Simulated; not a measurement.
# Single-point calculation of SnSe₂

- system: SnSe₂ (slab, 12 atoms in the cell)
- method: DFT PBE+D3(BJ), scalar-relativistic, plane waves, PAW, no spin polarisation

The structure derives from an entry of the Crystallography Open Database. It belongs to a series of runs on one base structure; here: the slab at its places in the relaxed adsorbed structure. Figures and captions count atoms from 1; the log counts them from 0 in places.

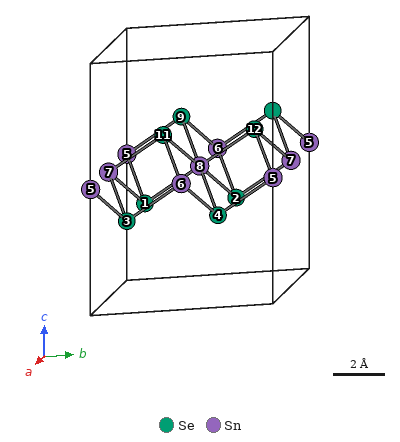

Figure 1. The structure as given in the input (ball-and-stick view of the cell of the calculation, with the vacuum cut short, seen slightly off an axis; atoms are numbered from 1 in the order of the input). An atom can appear more than once, as a periodic image. Near neighbours in the periodic cell (some may lie outside the picture): Se has 3 Sn at 2.71 to 2.75 Å; Sn has 6 Se at 2.71 to 2.75 Å.

The input
```yaml
crystal:
  lattice:
    - [7.6780971946, 0.0, 0.0]
    - [-3.8390485973, 6.6494272232, 0.0]
    - [0.0, 0.0, 25.1370039997]
  atoms:
    - { symbol: Se, position: [0.3333333333, 0.1666666667, 0.3182559067] }
    - { symbol: Se, position: [0.3333333333, 0.6666666667, 0.3182559067] }
    - { symbol: Se, position: [0.8333333333, 0.1666666667, 0.3182559067] }
    - { symbol: Se, position: [0.8333333333, 0.6666666667, 0.3182559067] }
    - { symbol: Sn, position: [-0.000455624, 0.0015950372, 0.3817590163] }
    - { symbol: Sn, position: [-0.0004715954, 0.4979989457, 0.3817675156] }
    - { symbol: Sn, position: [0.5023001659, 0.0011469219, 0.3814031219] }
    - { symbol: Sn, position: [0.5001691087, 0.5000682938, 0.3817460104] }
    - { symbol: Se, position: [0.1679091189, 0.3339790993, 0.4455307999] }
    - { symbol: Se, position: [0.1676056134, 0.8338998713, 0.4455657903] }
    - { symbol: Se, position: [0.6677011868, 0.3332561979, 0.4443018608] }
    - { symbol: Se, position: [0.6678159162, 0.8344184046, 0.4443111901] }
basis:
  ecutwfc: 420
kpoints:
  mp_grid: { grid: [3, 3, 1] }
hamiltonian:
  xc: pbe
  dispersion: d3bj
scf:
  occupations: { method: gaussian, width: 0.05 }
output:
  forces: true
  eigenvalues: true
  write_density: true
  volumetric_format: npy
efield:
  axis: 3
  dipole_correction: true
  ramp_width: 0.04
```

Run on 4 threads of Intel Xeon @ 2.50GHz (Skylake/Cascade Lake), 192 GiB of memory available, shared host.

Launched with:
```bash
dft run input.yaml --threads 4 --pin off --max-ram 10240MiB --backend cpu --events-out ev --progress --plain --runs-dir out
```

Output
```
Engine: dft, x86_64-unknown-linux-gnu
Pseudopotentials: kind: paw
Pseudopotential: Se, paw, valence charge 16, recommended cutoff 420 eV (normal), Se.paw
Pseudopotential: Sn, paw, valence charge 14, recommended cutoff 420 eV (normal), Sn.paw
Functional definition: PBE
  parameter kappa = 0.804
  parameter beta = 0.06672455060314922
  exchange = pbe_x(kappa = kappa, mu = beta*pi^2/3)
  correlation = pbe_c(beta = beta)
Crystal: 12 atoms, lattice volume = 1283.368 Å³
Basis set: ecut = 420 eV, 24979 PW (Γ), exchange–correlation on 108×108×360 points (8 copies of the dense FFT grid, shifted against one another)
Bands: 111, of which v1, the nominal top of the filled ones, is band 92 counted from 1 (91 counted from 0)
Symmetry: 1 space group operations
Space group: P1 (ITA 1), of the structure as read, at distance tolerance 1.1e-4 Å
k-points: 5 of 9 (time reversal used)
Non-local potential: Se, projectors of the file, l = 0: 2, l = 1: 2, l = 2: 3, l = 3: 1
Non-local potential: Sn, projectors of the file, l = 0: 2, l = 1: 2, l = 2: 2, l = 3: 2
PAW form: soft (Blöchl's): semilocal exchange-correlation on the pseudo side does not see the compensation charge
PAW one-centre angular grid: Se, 590 points (default); XC on 64 Gauss nodes
PAW one-centre angular grid: Sn, 590 points (default); XC on 64 Gauss nodes
Initial density: superposition of atomic densities (neutral atoms: chi_scale 0, normalization atom), corrected by the library's trained network
Initial wavefunctions: pseudopotential atomic-orbital guess
Functional: x = pbe(κ = 0.804, μ = 0.2195149727645171), c = pbe(β = 0.06672455060314922)
SCF iter   1: F=—  HF=-67856.473993 eV  |F-HF|=—  |Δ(HF+E_count)|=         —  Δρ=7.52e-4  dr2=1.79e-2  ethr=1.77e-3  p=0.001 e·Å  D=1.70e-4 V/Å  ΔV_dip=-0.00 eV  dr2_dipole=6.49e-6  V_vac-E_F(+/−)=5.51/5.52 eV  ⟨swp⟩=7.0  Hψ=2234  notcnv=0  defer=10
efield: sawtooth ramp at fractional position 0.8619 (placed from the atoms, in the widest stretch of the axis that holds none; the zero of the levels goes with the place), width 0.0400; the density the first Hamiltonian is built on has a dipole p = 0.001 e·Å; the dipole correction subtracts the counter field D = 1.70e-4 V/Å, which shifts the + side's vacuum level by -0.00 eV against the − side's; the planar-averaged density in the ramp window peaks in size at 5.5e-6 e/Å³
preconditioner: auto → Resta (q_TF=auto, 1.974 Å⁻¹)  ε∞=1.8  [insulator: Δε(μ)=0.791 eV  Ē_g=9.517 eV  σ=0.050 eV  W_gap=1.00  n_scr=176 (ndim 8)  ℏωp=8.3 eV  f_vac=0.733  D(μ)=0.00/eV (n_scr^D=0)  ε∞_Penn≈1.8  vacuum switching on, ρ_ref=6.6e-3 e/Å³]
SCF iter   2: F=—  HF=-67856.476295 eV  |F-HF|=—  |Δ(HF+E_count)|=   2.30e-3  Δρ=4.28e-4  dr2=3.92e-3  ethr=9.73e-6  p=0.004 e·Å  D=5.66e-4 V/Å  ΔV_dip=-0.01 eV  dr2_dipole=2.74e-5  V_vac-E_F(+/−)=5.58/5.60 eV  ⟨swp⟩=4.0  Hψ=1393  notcnv=0  defer=72
SCF iter   3: F=—  HF=-67856.477038 eV  |F-HF|=—  |Δ(HF+E_count)|=   7.43e-4  Δρ=2.37e-4  dr2=6.55e-4  ethr=2.13e-6  p=-0.000 e·Å  D=-3.40e-5 V/Å  ΔV_dip=0.00 eV  dr2_dipole=4.13e-5  V_vac-E_F(+/−)=5.59/5.59 eV  ⟨swp⟩=2.0  Hψ=593  notcnv=0  defer=72
SCF iter   4: F=—  HF=-67856.478957 eV  |F-HF|=—  |Δ(HF+E_count)|=   1.92e-3  Δρ=1.74e-4  dr2=2.88e-3  ethr=3.56e-7  p=0.011 e·Å  D=1.60e-3 V/Å  ΔV_dip=-0.04 eV  dr2_dipole=6.23e-4  V_vac-E_F(+/−)=5.58/5.62 eV  ⟨swp⟩=3.0  Hψ=787  notcnv=0  defer=72  recentre
SCF iter   5: F=—  HF=-67856.478809 eV  |F-HF|=—  |Δ(HF+E_count)|=   1.47e-4  Δρ=5.42e-5  dr2=4.30e-5  ethr=3.56e-7  p=0.002 e·Å  D=2.17e-4 V/Å  ΔV_dip=-0.01 eV  dr2_dipole=2.89e-6  V_vac-E_F(+/−)=5.60/5.61 eV  ⟨swp⟩=2.0  Hψ=582  notcnv=0  defer=72
SCF iter   6: F=—  HF=-67856.478719 eV  |F-HF|=—  |Δ(HF+E_count)|=   8.99e-5  Δρ=1.43e-5  dr2=3.09e-6  ethr=2.34e-8  p=0.002 e·Å  D=3.17e-4 V/Å  ΔV_dip=-0.01 eV  dr2_dipole=8.27e-8  V_vac-E_F(+/−)=5.60/5.61 eV  ⟨swp⟩=2.2  Hψ=874  notcnv=0  defer=72
SCF iter   7: F=—  HF=-67856.478721 eV  |F-HF|=—  |Δ(HF+E_count)|=   2.10e-6  Δρ=5.38e-6  dr2=6.17e-7  ethr=1.68e-9  p=0.002 e·Å  D=3.01e-4 V/Å  ΔV_dip=-0.01 eV  dr2_dipole=3.30e-9  V_vac-E_F(+/−)=5.60/5.61 eV  ⟨swp⟩=2.2  Hψ=685  notcnv=0  defer=72
SCF iter   8: F=—  HF=-67856.478722 eV  |F-HF|=—  |Δ(HF+E_count)|=   6.29e-7  Δρ=3.07e-6  dr2=2.30e-7  ethr=3.35e-10  p=0.002 e·Å  D=3.02e-4 V/Å  ΔV_dip=-0.01 eV  dr2_dipole=1.17e-12  V_vac-E_F(+/−)=5.60/5.61 eV  ⟨swp⟩=2.0  Hψ=721  notcnv=0  defer=72
SCF iter   9: F=-67856.478723 eV  HF=-67856.478723 eV  |F-HF|=1.00e-7  |Δ(HF+E_count)|=   4.20e-7  Δρ=9.66e-7  dr2=1.59e-8  ethr=5.43e-11  p=0.002 e·Å  D=3.03e-4 V/Å  ΔV_dip=-0.01 eV  dr2_dipole=1.37e-10  V_vac-E_F(+/−)=5.60/5.61 eV  ⟨swp⟩=14.6  Hψ=2630  notcnv=0
SCF 1 converged in 9 iterations: F = -67856.478723 eV  dr2 = 1.59e-8
  greatest PAW one-centre occupation: 1.000 electrons in one spin orbital (limit 2), on the Se atom at site 10 (counted from 0), in its partial waves of l = 2
SCF converged after 9 iterations
Free energy (F): -67856.478723 eV
Harris-Foulkes:  -67856.478723 eV  (|F-HF|=1.00e-7)
Internal energy: -67856.478723 eV  (E = F + TS)
E sigma→0 (E₀):  -67856.478723 eV
Fermi energy:    -2.236384 eV
Dipole field:    D = 0.000297 V/Å  (p = 0.002104 e·Å, saw-weighted, corrected)
Work function:   Φ+ = 5.6044 eV   Φ− = 5.6119 eV
Levels:          The Fermi level and band energies are counted from a zero that moves with the ramp; work functions are not
--- Per-component energies (eV) ---
  E_band       = -5376.243020
  E_kinetic    = 1695.176913
  E_local      = -186072.327346  (includes V_loc(G=0)·N_el)
  E_nonlocal   = -4889.712668
  E_hartree    = 92376.215814
  E_xc         = -2356.486290
  E_vxc        = -1161.369060  (∫ρ·V_xc dr)
  E_paw        = -31855.482038  (= ΣΔE_a)
  E_vpaw       = 299.563568  (= ΣTr[D̂ρ^β])
  E_aug_tail   = -0.004843  (compensation charges beyond the density's cutoff)
  E_efield     = 0.000000  (sawtooth field / dipole correction)
  E_vefield    = 0.000406  (∫n·V_field dr)
  E_ewald      = 63249.153373
  E_disp       = -3.011639  (pairwise vdW)
  E_smearing   = -0.000000  (= −TS)
  E_closure    = -0.000000  (closes the sum)
  Σ components = -67856.478723   (vs F -67856.478723, Δ=0.00e0)
--- Forces (eV/Å), atoms counted from 1 ---
  atom   1  Se    -0.02007719     0.00936322     0.00687120
  atom   2  Se    -0.00234281    -0.02186561     0.00866640
  atom   3  Se     0.03724132     0.02235243    -0.09892835
  atom   4  Se     0.01644891     0.00918865     0.03036134
  atom   5  Sn     0.22486998    -0.11194029    -0.00741771
  atom   6  Sn     0.01641252     0.25081635    -0.00707341
  atom   7  Sn    -0.21634796    -0.12716052     0.00738134
  atom   8  Sn    -0.00188622     0.00043809    -0.12591959
  atom   9  Se    -0.01714926    -0.00898412    -0.02211660
  atom  10  Se    -0.00372050    -0.00544455    -0.14127527
  atom  11  Se    -0.01840441    -0.00165902     0.17593003
  atom  12  Se    -0.01504380    -0.01510438     0.17352400
  max |Σ_I F_I| component: 3.38e-6 eV/Å
--- Band table (eV; the first three rows and the last of 5) ---
  k-point 0: bands = ["-49.3271", "-49.3271", "-49.3229", "-49.3227", "-49.3221", "-49.3219", "-49.3084", "-49.3083", "-49.3020", "-49.2992", "-49.2941", "-49.2934", "-49.2924", "-49.2916", "-49.2899", "-49.2846", "-49.2822", "-49.2816", "-49.2809", "-49.2802", "-49.2800", "-49.2798", "-49.2797", "-49.2733", "-49.2538", "-49.2536", "-49.2524", "-49.2522", "-49.2509", "-49.2507", "-49.2425", "-49.2423", "-49.2266", "-49.2266", "-49.2242", "-49.2228", "-49.2128", "-49.2010", "-49.2008", "-49.1909", "-23.8204", "-23.8168", "-23.8128", "-23.7706", "-23.7700", "-23.7488", "-23.7487", "-23.7478", "-23.7470", "-23.7461", "-23.7457", "-23.7350", "-23.7244", "-23.7241", "-23.7097", "-23.7072", "-23.7057", "-23.7055", "-23.7025", "-23.7002", "-16.0915", "-14.7809", "-14.6297", "-14.6075", "-14.5835", "-14.2309", "-14.2086", "-14.1958", "-9.5990", "-9.5970", "-9.5652", "-8.2260", "-6.9783", "-6.9690", "-6.9635", "-4.9182", "-4.9087", "-4.9053", "-4.8405", "-4.8227", "-4.8113", "-3.7404", "-3.3438", "-3.3358", "-3.3295", "-3.1134", "-3.0917", "-2.9639", "-2.9515", "-2.9474", "-2.7064", "-2.7042", "-1.8439", "-1.8359", "-1.8237", "-1.0503", "0.4655", "1.4517", "1.4714", "1.4792", "1.9723", "1.9947", "2.7680", "2.7777", "2.7925", "2.9658", "3.0037", "3.0251", "3.0309", "3.0405", "3.1324"]
  k-point 1: bands = ["-49.3271", "-49.3271", "-49.3229", "-49.3226", "-49.3221", "-49.3219", "-49.3084", "-49.3083", "-49.3020", "-49.2992", "-49.2941", "-49.2934", "-49.2924", "-49.2916", "-49.2899", "-49.2846", "-49.2822", "-49.2816", "-49.2809", "-49.2801", "-49.2800", "-49.2798", "-49.2797", "-49.2733", "-49.2538", "-49.2536", "-49.2524", "-49.2522", "-49.2509", "-49.2507", "-49.2425", "-49.2423", "-49.2266", "-49.2266", "-49.2242", "-49.2228", "-49.2128", "-49.2010", "-49.2008", "-49.1909", "-23.8068", "-23.8036", "-23.8006", "-23.7805", "-23.7617", "-23.7581", "-23.7567", "-23.7491", "-23.7427", "-23.7409", "-23.7398", "-23.7319", "-23.7274", "-23.7234", "-23.7187", "-23.7163", "-23.7143", "-23.7112", "-23.7037", "-23.7028", "-15.8356", "-15.1626", "-14.6721", "-14.6644", "-14.6027", "-14.2768", "-14.1560", "-14.1446", "-9.4728", "-9.4645", "-8.9899", "-8.3249", "-6.6329", "-6.6311", "-6.3771", "-5.6335", "-5.6301", "-5.0155", "-5.0055", "-4.8470", "-4.7695", "-4.5281", "-3.8601", "-3.7564", "-3.6421", "-3.6324", "-3.5569", "-3.3483", "-3.1575", "-3.1526", "-2.8417", "-2.6365", "-1.3236", "-0.9595", "-0.9546", "-0.3988", "1.2242", "1.5500", "2.2886", "2.3047", "2.3215", "2.5297", "2.6801", "2.6955", "2.7813", "3.0825", "3.2181", "3.2254", "3.2363", "3.5426", "3.6981"]
  k-point 2: bands = ["-49.3271", "-49.3271", "-49.3229", "-49.3227", "-49.3221", "-49.3219", "-49.3084", "-49.3083", "-49.3020", "-49.2992", "-49.2941", "-49.2934", "-49.2924", "-49.2916", "-49.2899", "-49.2846", "-49.2822", "-49.2816", "-49.2809", "-49.2802", "-49.2800", "-49.2798", "-49.2797", "-49.2733", "-49.2538", "-49.2536", "-49.2524", "-49.2522", "-49.2509", "-49.2507", "-49.2426", "-49.2423", "-49.2266", "-49.2266", "-49.2242", "-49.2228", "-49.2128", "-49.2010", "-49.2008", "-49.1909", "-23.8077", "-23.8042", "-23.7988", "-23.7798", "-23.7623", "-23.7592", "-23.7571", "-23.7479", "-23.7438", "-23.7411", "-23.7387", "-23.7312", "-23.7272", "-23.7243", "-23.7185", "-23.7152", "-23.7142", "-23.7104", "-23.7076", "-23.7009", "-15.8361", "-15.1601", "-14.6903", "-14.6470", "-14.6009", "-14.2733", "-14.1728", "-14.1357", "-9.4776", "-9.4438", "-9.0015", "-8.3266", "-6.6423", "-6.6187", "-6.3777", "-5.6428", "-5.6186", "-5.0196", "-5.0044", "-4.8563", "-4.7791", "-4.5242", "-3.8633", "-3.7474", "-3.6435", "-3.6363", "-3.5544", "-3.3478", "-3.1608", "-3.1565", "-2.8377", "-2.6320", "-1.3175", "-0.9587", "-0.9522", "-0.3929", "1.2254", "1.5560", "2.2985", "2.3140", "2.3375", "2.5164", "2.6490", "2.6797", "2.7913", "3.0806", "3.2204", "3.2317", "3.2319", "3.5450", "3.6983"]
  k-point 4: bands = ["-49.3271", "-49.3271", "-49.3229", "-49.3226", "-49.3221", "-49.3219", "-49.3084", "-49.3083", "-49.3020", "-49.2992", "-49.2941", "-49.2934", "-49.2924", "-49.2916", "-49.2899", "-49.2846", "-49.2822", "-49.2816", "-49.2809", "-49.2801", "-49.2800", "-49.2798", "-49.2797", "-49.2733", "-49.2538", "-49.2536", "-49.2524", "-49.2522", "-49.2509", "-49.2507", "-49.2425", "-49.2423", "-49.2266", "-49.2266", "-49.2242", "-49.2228", "-49.2128", "-49.2010", "-49.2008", "-49.1909", "-23.8068", "-23.8036", "-23.8006", "-23.7805", "-23.7617", "-23.7581", "-23.7567", "-23.7491", "-23.7427", "-23.7409", "-23.7398", "-23.7319", "-23.7274", "-23.7234", "-23.7187", "-23.7163", "-23.7143", "-23.7111", "-23.7035", "-23.7030", "-15.8356", "-15.1627", "-14.6718", "-14.6646", "-14.6027", "-14.2769", "-14.1558", "-14.1449", "-9.4728", "-9.4644", "-8.9900", "-8.3249", "-6.6329", "-6.6311", "-6.3771", "-5.6337", "-5.6300", "-5.0157", "-5.0054", "-4.8471", "-4.7696", "-4.5280", "-3.8601", "-3.7563", "-3.6421", "-3.6325", "-3.5568", "-3.3482", "-3.1574", "-3.1528", "-2.8416", "-2.6365", "-1.3235", "-0.9590", "-0.9550", "-0.3987", "1.2242", "1.5500", "2.2893", "2.3051", "2.3209", "2.5295", "2.6799", "2.6952", "2.7814", "3.0824", "3.2180", "3.2254", "3.2364", "3.5426", "3.6981"]
```

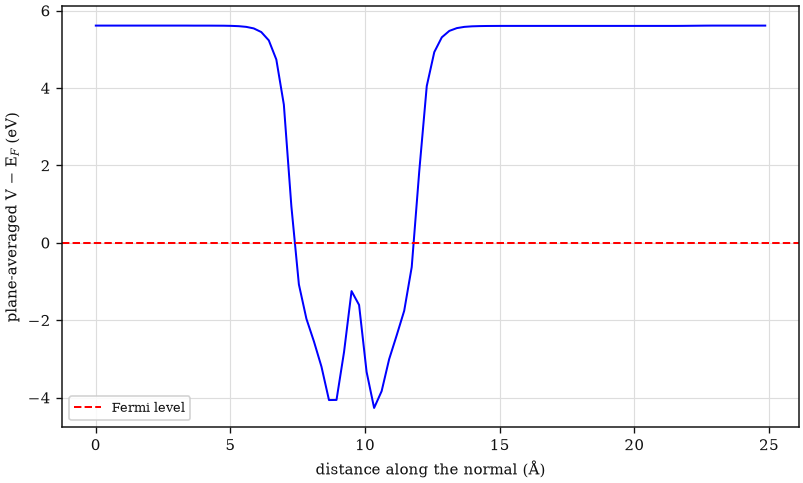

Figure 2. Plane average of the electrostatic potential energy of an electron across the cell, from the Fermi level. The vacuum level lies 5.60 eV above the Fermi level.

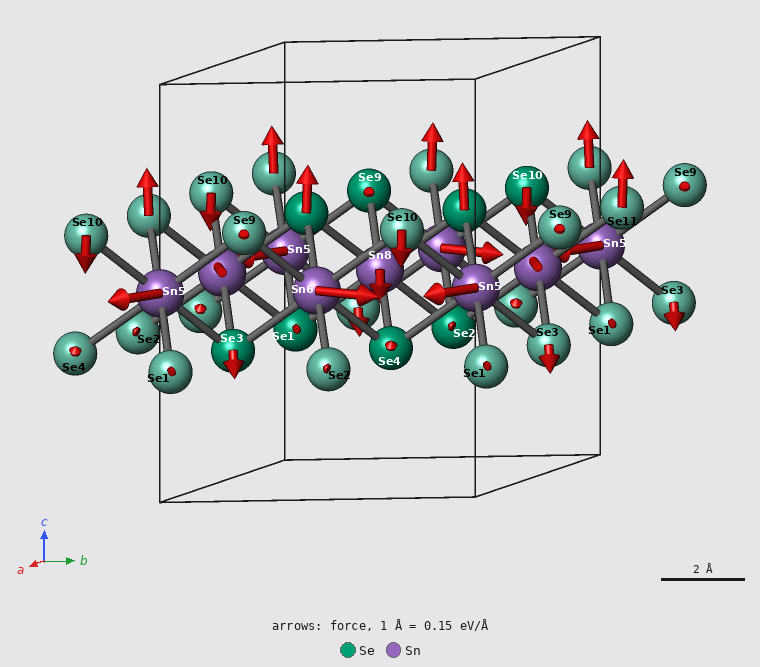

Figure 3. Forces on the atoms as red arrows (ball-and-stick view of the cell of the calculation, with the vacuum cut short, seen slightly off an axis; neighbours outside the cell are drawn fainter; atoms are numbered from 1 in the order of the input). The largest act on Sn5, Sn6, Sn7 (0.25 eV/Å); Se11 (0.18 eV/Å); Se12 (0.17 eV/Å); Se10 (0.14 eV/Å), among others. The geometry is not a stationary point of this energy.

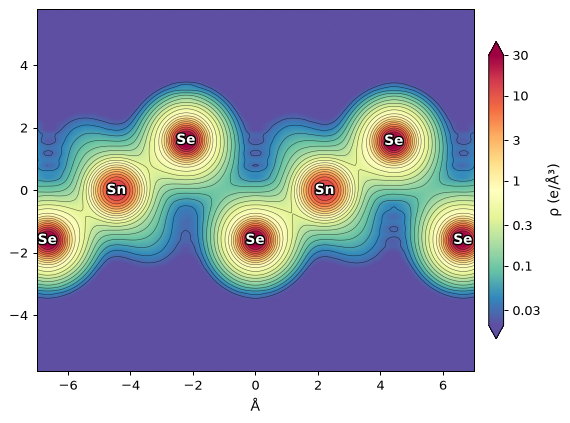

Figure 4. Valence pseudo-density on the (110) plane of the calculation cell, a cut from vacuum to vacuum. The section cuts through Se and Sn sites. Sn–Se (2.72 Å): the density is about 0.39 e/Å³ at the midpoint. Sn–Se (2.75 Å): the density is about 0.37 e/Å³ at the midpoint. The density dies away to nearly zero in the vacuum. In a PAW calculation such maps are meaningful between the atoms, not at the nuclei.

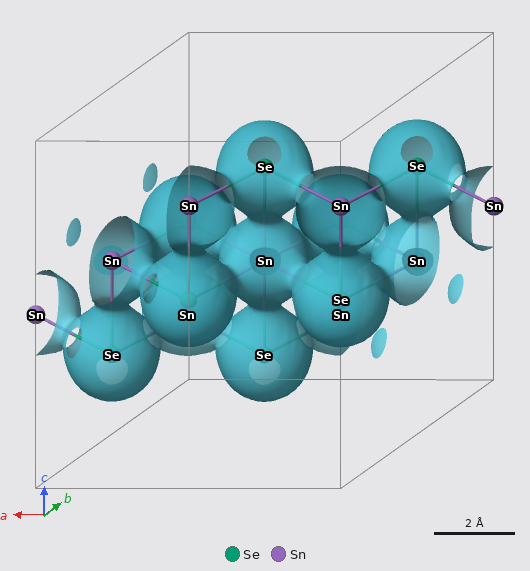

Figure 5. Isosurface of the valence electron density at 0.3 e/Å³ (cyan), seen at an oblique angle. Sticks mark near contacts. At this value the density is joined into sheets; it holds about 85 % of the electrons treated as valence (semicore included). On the grid the lowest density along these lines, outside the cores, is 0.39 e/Å³ (Sn–Se, 2.71 Å) and 0.36 e/Å³ (Sn–Se, 2.75 Å).

Key numbers

- outcome: converged
- electrons treated: 184
- free energy: −67856.4787 eV
- work function, top face: 5.60 eV
- work function, bottom face: 5.61 eV
- Fermi energy: −2.236 eV
- gap on the k-point mesh: 0.79 eV
- work function (upper face): 5.60 eV
- largest force (length of the vector): 0.251 eV/Å
- wall time: 35 s (CPU time 2.1 min)
- peak memory: 3 GiB
